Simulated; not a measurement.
# Cs2InAgCl6: a Cl atom hops into a vacancy

Aim: the barrier for Cl7 to jump 3.62 Å into the empty Cl site beside it, in one cell of Cs2InAgCl6 with one Cl atom removed. The band relaxes its own ends first.

All numbers below are computed with an electronic-structure code (DFT PBE, plane waves, PAW, scalar-relativistic, no spin polarisation).

## Step 1: Starting point

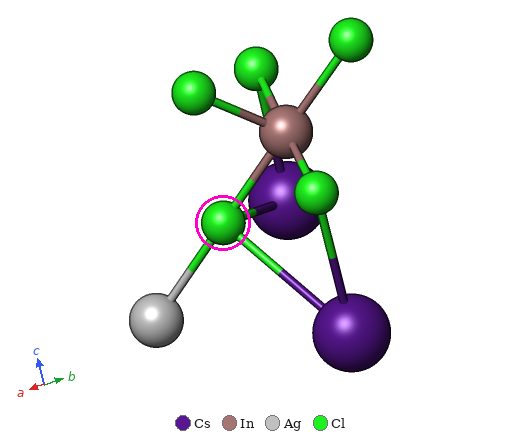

The starting structure, seen slightly off an axis (caesium purple, indium brown, silver light grey, chlorine green). Each atom of the cell is drawn once, at one copy chosen for all pictures, so bonds across the cell's faces may be missing. Ringed: Cl7.

The empty site lies at (10.64, 2.79, 5.34) Å, and Cl7 starts at (8.04, 5.30, 5.28) Å. All atoms were shaken by about 0.02 Å to break the symmetry.

Structure file:

```
CELL_PARAMETERS angstrom
0.00000 5.30311 5.30311
5.30311 0.00000 5.30311
5.30311 5.30311 0.00000
ATOMIC_POSITIONS crystal
Cs 0.24940 0.24856 0.25207
Cs 0.74885 0.74915 0.75565
In 0.00087 0.99671 0.99988
Ag 0.49763 0.50019 0.50208
Cl 0.75640 0.24562 0.24041
Cl 0.23636 0.76368 0.23379
Cl 0.23993 0.75611 0.75958
Cl 0.23923 0.23655 0.76672
Cl 0.75951 0.75997 0.23874
```

## Step 2: Relaxing the ends and the band

crystal.atoms is the first end and neb.final_atoms the second, which differs in Cl7 alone.

Input file input.yaml:

```yaml
crystal:
  lattice:
    - [0.0, 5.303114, 5.303114]
    - [5.303114, 0.0, 5.303114]
    - [5.303114, 5.303114, 0.0]
  atoms:
    - { symbol: Cs, position: [0.24939611, 0.24856022, 0.25207206] }
    - { symbol: Cs, position: [0.74884991, 0.74914713, 0.75564976] }
    - { symbol: In, position: [0.00087206, -0.0032916, -0.00011778] }
    - { symbol: Ag, position: [0.49762711, 0.50018674, 0.5020756] }
    - { symbol: Cl, position: [0.75640327, 0.24562228, 0.24041372] }
    - { symbol: Cl, position: [0.2363617, 0.76367509, 0.23379034] }
    - { symbol: Cl, position: [0.23993497, 0.75610994, 0.75957893] }
    - { symbol: Cl, position: [0.23922563, 0.23654648, 0.7667158] }
    - { symbol: Cl, position: [0.759515, 0.75996989, 0.23873936] }
kpoints:
  mp_grid: { grid: [2, 2, 2] }
magnetization:
  spin_polarized: false
scf:
  occupations: { method: cold, width: 0.15 }
hamiltonian:
  pseudopotentials: { kind: paw }
  xc: pbe
basis:
  ecutwfc: 420
neb:
  images: 3
  relax_end_points: true
  climbing: true
  f_tol: 0.1
  max_iterations: 40
  order_check: false
  final_atoms:
    - { symbol: Cs, position: [0.24939611, 0.24856022, 0.25207206] }
    - { symbol: Cs, position: [0.74884991, 0.74914713, 0.75564976] }
    - { symbol: In, position: [0.00087206, -0.0032916, -0.00011778] }
    - { symbol: Ag, position: [0.49762711, 0.50018674, 0.5020756] }
    - { symbol: Cl, position: [0.75640327, 0.24562228, 0.24041372] }
    - { symbol: Cl, position: [0.2363617, 0.76367509, 0.23379034] }
    - { symbol: Cl, position: [-0.23714215, 1.24412153, 0.76243371] }
    - { symbol: Cl, position: [0.23922563, 0.23654648, 0.7667158] }
    - { symbol: Cl, position: [0.759515, 0.75996989, 0.23873936] }
```

Run with:

```bash
dft run input.yaml --threads 4 --pin off --max-ram 8192MiB --backend cpu --events-out ev --progress --plain --runs-dir out
```

Log (excerpt; [...] marks lines left out):

```text
Warning: neb: disabling space-group detection — the band's intermediate images generally break the endpoint symmetry, so no spatial operation reduces the k-mesh or symmetrises the density, except that a semilocal band can use its path's symmetry ahead of convergence; time reversal is [...]
Warning: RAYON_NUM_THREADS=4 ignored (pool sized by the plan → 4); use --threads N
[...]
Pseudopotentials: kind: paw
Pseudopotential: Cs, paw, valence charge 9, recommended cutoff 420 eV (normal), Cs.paw
Pseudopotential: In, paw, valence charge 13, recommended cutoff 420 eV (normal), In.paw
Pseudopotential: Ag, paw, valence charge 19, recommended cutoff 420 eV (normal), Ag.paw
Pseudopotential: Cl, paw, valence charge 7, recommended cutoff 420 eV (normal), Cl.paw
Functional definition: PBE
[...]
parallel-image band execution: 3 concurrent image workers
NEB image 0
Crystal: 9 atoms, lattice volume = 298.279 Å³
Basis set: ecut = 420 eV, 5817 PW (Γ), exchange–correlation on 108×108×108 points (8 copies of the dense FFT grid, shifted against one another)
Bands: 52, of which v1, the nominal top of the filled ones, is band 43 counted from 1 (42 counted from 0)
Symmetry: 1 space group operations
k-points: 8
[...]
SCF iter   1: F=—  HF=-29938.765899 eV  |F-HF|=—  |Δ(HF+E_count)|=         —  Δρ=2.16e-3  dr2=2.61e-2  ethr=1.77e-3  ⟨swp⟩=11.2  Hψ=2010  notcnv=0
[...]
NSCF: frozen V_eff on 8 k-points
NEB image 4
[...]
NSCF: frozen V_eff on 8 k-points
NEB end point (image 0): max|allowed force component| = 1.065e0 eV/Å (the criterion of neb.relax_end_points is 2.000e-2)
NEB end point (image 4): max|allowed force component| = 1.308e0 eV/Å (the criterion of neb.relax_end_points is 2.000e-2)
NEB image 0, for its relaxation
[...]
NEB image 0, for its relaxation
[...]
SCF iter   8: F=—  HF=-29939.032441 eV  |F-HF|=—  |Δ(HF+E_count)|=   2.83e-6  S|Δr|=    0.00e0  Δρ=5.65e-5  dr2=1.32e-5  ethr=1.59e-7  ⟨swp⟩=2.0  Hψ=547  notcnv=0  defer=16
```

## Step 3: The log goes on

The log, continued (excerpt; [...] marks lines left out):

```text
SCF iter   9: F=—  HF=-29939.032359 eV  |F-HF|=—  |Δ(HF+E_count)|=   8.20e-5  S|Δr|=    0.00e0  Δρ=1.59e-5  dr2=1.32e-6  ethr=1.55e-8  ⟨swp⟩=2.0  Hψ=635  notcnv=0  defer=16
[...]
NEB image 0, for its relaxation
[...]
NEB image 0, for its relaxation
[...]
NEB image 0
[...]
NSCF: frozen V_eff on 8 k-points
NEB end point (image 0): relaxed in 33 SCF iterations, 0.286031 eV lower, largest move of an atom 0.166 Å; not tested for a saddle point
NEB image 4, for its relaxation
[...]
NEB image 4, for its relaxation
[...]
NEB image 4, for its relaxation
[...]
NEB image 4, for its relaxation
[...]
NEB image 4, for its relaxation
SCF iter   1: F=—  HF=-29939.048590 eV  |F-HF|=—  |Δ(HF+E_count)|=         —  Δρ=5.28e-4  dr2=9.83e-4  ethr=7.39e-6  ⟨swp⟩=5.2  Hψ=1095  notcnv=0  defer=12
[...]
```

## Step 4: The output, continued

The log, continued (excerpt; [...] marks lines left out):

```text
SCF iter   2: F=—  HF=-29939.048783 eV  |F-HF|=—  |Δ(HF+E_count)|=   1.93e-4  S|Δr|=    0.00e0  Δρ=5.16e-4  dr2=1.58e-3  ethr=1.16e-6  ⟨swp⟩=2.0  Hψ=774  notcnv=0  defer=12
[...]
NEB image 4
[...]
NSCF: frozen V_eff on 8 k-points
NEB end point (image 4): relaxed in 41 SCF iterations, 0.396086 eV lower, largest move of an atom 0.201 Å; not tested for a saddle point
NEB image 1
[...]
NEB image 2
[...]
NEB image 3
[...]
SCF iter  12: F=-29937.806789 eV  HF=-29937.806789 eV  |F-HF|=4.59e-8  |Δ(HF+E_count)|=   1.42e-9  S|Δr|=    0.00e0  Δρ=3.31e-6  dr2=6.42e-8  ethr=1.18e-10  ⟨swp⟩=4.8  Hψ=1432  notcnv=0
[...]
NEB iter   1: max|band force component| = 1.015e1 eV/Å  barrier→ = 3.5399 eV  barrier← = 3.5400 eV  Δτ_max = 0.1998 Å  (59 SCF iters)
[...]
      4    4.2475     -0.000009                                 —
  climbing-image geometry (image 2):
  cell:  # Å, volume = 298.2791 Å³
    - [0.0, 5.303114, 5.303114]
    - [5.303114, 0.0, 5.303114]
    - [5.303114, 5.303114, 0.0]
  atoms:
    - { symbol: Cs, position: [0.2682192035228965, 0.2690677060259803, 0.22207056151394378] }
    - { symbol: Cs, position: [0.7295412146242963, 0.7307865625486629, 0.7604471731359299] }
    - { symbol: In, position: [-0.00115160203069319, 8.770024579078217e-5, 0.02890578228247277] }
    - { symbol: Ag, position: [0.49893577634481967, 0.5000176893696076, 0.5097343685718476] }
    - { symbol: Cl, position: [0.7263140911856135, 0.2726908854747373, 0.23446488834763124] }
    - { symbol: Cl, position: [0.2712349303274472, 0.7274183651710009, 0.23471267439311505] }
    - { symbol: Cl, position: [-0.0011984605312216345, 1.0003491552357935, 0.6859619284828773] }
    - { symbol: Cl, position: [0.26605064990768634, 0.2669042792812436, 0.7699023202169764] }
    - { symbol: Cl, position: [0.7317013966491546, 0.7332096216471835, 0.30414548305520683] }
```

Run time: 88 s. Hardware: 4 threads of Arm Neoverse V1, shared host; peak memory 1.3 GiB.

## Step 5: The band, image by image

The 3 inner images lie between the fixed ends 0 and 4. Energy is taken from image 0, and the path length is the program's own coordinate along the band.

| image | path (Å) | energy (eV) | Cl7 x y z (Å) | band force (eV/Å) |
| --- | --- | --- | --- | --- |
| 0 | 0.000 | 0.0000 | 7.92 5.30 5.30 | - |
| 1 | 1.063 | 0.1450 | 8.28 4.42 5.30 | 0.041 |
| 2* | 2.122 | 0.4412 | 8.94 3.63 5.30 | 0.039 |
| 3 | 3.177 | 0.1448 | 9.73 2.98 5.30 | 0.058 |
| 4 | 4.247 | 0.0000 | 10.62 2.61 5.30 | - |

The star marks the climbing image.

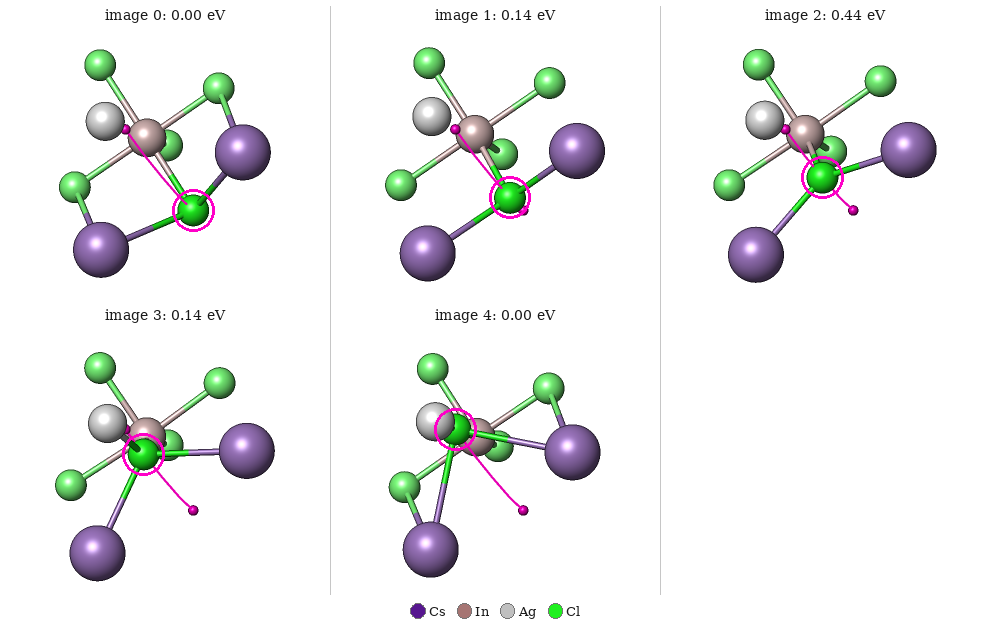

The images of the last band, seen from a free direction. Ringed: Cl7. The magenta line is the track of the ringed atom over the whole band, with dots at its ends. Each atom of the cell is drawn once, at one copy chosen for all pictures, so bonds across the cell's faces may be missing; the others are paled. Sticks join atoms closer than a bonding distance in each image.

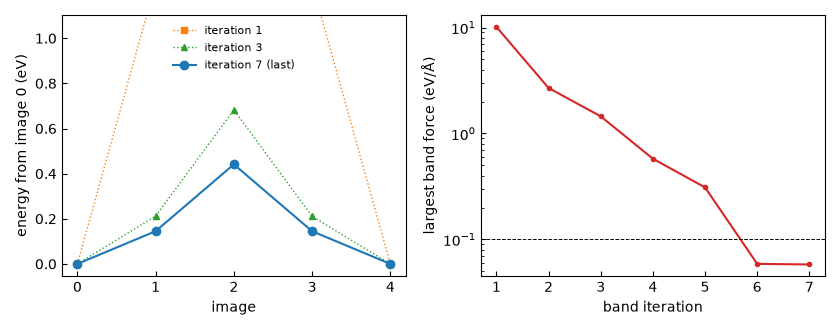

Left: energy of each image for early iterations and the last one (lines only join the points; early values far above the last band run off the scale). Right: the largest band force by iteration, with the threshold dashed.

The top of the band by iteration:

```csv
iteration,highest image above image 0 (eV),largest band force (eV/Å)
1,3.5399,10.147
2,1.0860,2.690
3,0.6824,1.451
4,0.4864,0.578
5,0.5048,0.310
6,0.4455,0.059
7,0.4412,0.058
```

Positions of all images (Å):

```xyz
9
Lattice="0.000 5.303 5.303 5.303 0.000 5.303 5.303 5.303 0.000" Properties=species:S:1:pos:R:3 pbc="T T T" image=0 dE=0.0000
Cs    2.654    2.652    2.643
Cs    7.961    7.958    7.945
In    0.003    0.022   -0.008
Ag    5.306    5.288    5.295
Cl    2.696    5.298    5.299
Cl    5.304    2.546    5.283
Cl    7.916    5.295    5.296
Cl    5.306    5.305    2.686
Cl    5.307    5.287    7.906
9
Lattice="0.000 5.303 5.303 5.303 0.000 5.303 5.303 5.303 0.000" Properties=species:S:1:pos:R:3 pbc="T T T" image=1 dE=0.1450
Cs    2.610    2.610    2.783
Cs    7.914    7.912    7.805
In    0.139    0.054   -0.008
Ag    5.480    5.242    5.296
Cl    2.774    5.339    5.297
Cl    4.985    2.544    5.294
Cl    8.284    4.420    5.299
Cl    5.457    5.451    2.774
Cl    5.461    5.451    7.817
9
Lattice="0.000 5.303 5.303 5.303 0.000 5.303 5.303 5.303 0.000" Properties=species:S:1:pos:R:3 pbc="T T T" image=2 dE=0.4412
Cs    2.605    2.600    2.849
Cs    7.908    7.902    7.744
In    0.154    0.147   -0.006
Ag    5.355    5.349    5.298
Cl    2.690    5.095    5.298
Cl    5.102    2.683    5.296
Cl    8.943    3.631    5.299
Cl    5.498    5.494    2.826
Cl    5.501    5.493    7.769
9
Lattice="0.000 5.303 5.303 5.303 0.000 5.303 5.303 5.303 0.000" Properties=species:S:1:pos:R:3 pbc="T T T" image=3 dE=0.1448
Cs    2.617    2.608    2.787
Cs    7.920    7.910    7.809
In    0.065    0.135   -0.005
Ag    5.251    5.477    5.299
Cl    2.555    4.981    5.299
Cl    5.349    2.772    5.298
Cl    9.732    2.978    5.302
Cl    5.457    5.453    2.776
Cl    5.461    5.453    7.821
9
Lattice="0.000 5.303 5.303 5.303 0.000 5.303 5.303 5.303 0.000" Properties=species:S:1:pos:R:3 pbc="T T T" image=4 dE=0.0000
Cs    2.664    2.654    2.649
Cs    7.967    7.956    7.952
In    0.032    0.001   -0.002
Ag    5.297    5.304    5.301
Cl    2.556    5.310    5.298
Cl    5.304    2.694    5.298
Cl   10.617    2.611    5.304
Cl    5.312    5.307    2.691
Cl    5.308    5.301    7.910
```

## Step 6: Results

| quantity | value |
| --- | --- |
| relaxation of the ends | 0.286 eV lower, moves up to 0.17 Å; 0.396 eV lower, moves up to 0.20 Å |
| barrier forwards | 0.44 eV |
| barrier backwards | 0.44 eV |
| second end relative to first | 0.000 eV |
| highest image | 2 of 0 to 4, climbing |
| band iterations | 7 |

Along this path the system climbs 0.44 eV from the first end (17 kT at 300 K); with a typical attempt rate of 10^13 per second that is roughly 10^6 events a second. Both ends agree in energy to 1 meV. The input switches the test of curvatures off, so the top was not shown to be a first-order saddle. The cell of 9 atoms is small, so the barrier is not converged with size. The k-mesh is coarse.
